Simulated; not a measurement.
# B on the N site in Si₃N₄: how the atoms around it move

B on the N site in Si₃N₄, a crystal with space group P6₃/m: charge state −1, in a supercell of 126 atoms whose total spin moment was set to 1 μB. The atoms were relaxed with PBEsol.

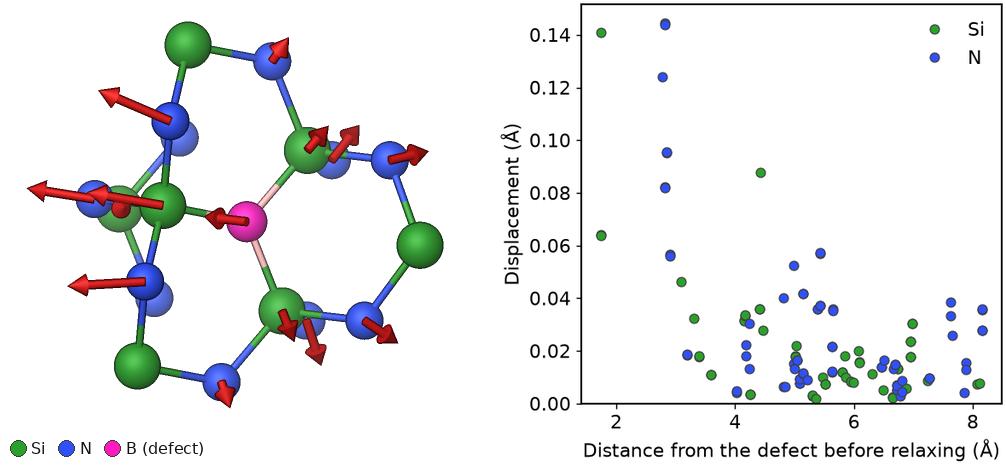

Left: the surroundings of the defect before relaxing, with arrows 10 times as long as the displacements. Right: how far each other atom moves.

The nearest neighbours of the B atom are three Si. Their distance from it grows from 1.74 to 1.83 Å on average. The largest displacement of another atom is 0.14 Å; beyond 4.4 Å, half the shortest distance between a defect and its periodic image, no atom moves by more than 0.09 Å.

Run time: 7 min on 4 threads of Arm Neoverse V1, shared host (relaxation of atoms, PBEsol, spin-polarised, Si54BN71, 126 atoms, charge -1, k-mesh 1×1×1, cutoff 420 eV).
